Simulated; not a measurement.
# Phonons of Ti under compression and expansion

Ti, cubic, space group Fm3̄m (No. 225); a = 4.056 Å. Phonons computed with PBEsol in the unnamed code at this volume V and at 0.97 and 1.03 V.

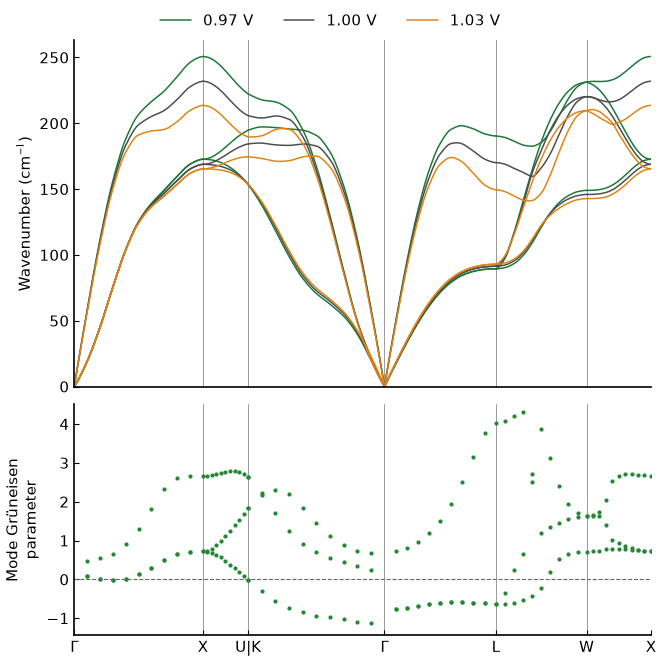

From 97 to 103 % of the volume the highest frequency goes from 251 cm⁻¹ to 214 cm⁻¹. Not every branch softens on expansion: branch 1 between L and Γ, about 50 % of the way from L hardens. The lower panel gives the mode Grüneisen parameters, −d ln ω / d ln V, one dot for each branch and wavevector. Their median on this path is 0.74. The lowest, −1.1, is negative: that mode hardens when the crystal expands.

Ti normally takes another structure (P6₃/mmc).

The underlying crystal structure is not the ambient form of Ti, or its cell was measured under non-ambient conditions.

Measured cost of this study's runs, whether or not they are used above (unnamed code, PBEsol, Ti, 1 atom, cutoff 420 eV), all on 4 threads of Arm Neoverse V2, shared host:

| run | k-mesh | q-mesh | runs | wall time |
| --- | --- | --- | --- | --- |
| SCF | 8×8×8 | – | 1 | 0.69 s |
| cell relaxation | 16×16×16 | – | 2 | 1.4 to 1.6 s each |
| SCF | 16×16×16 | – | 3 | 0.39 to 0.43 s each |
| DFPT phonons | 16×16×16 | 4×4×4 | 3 | 51 to 53 s each |
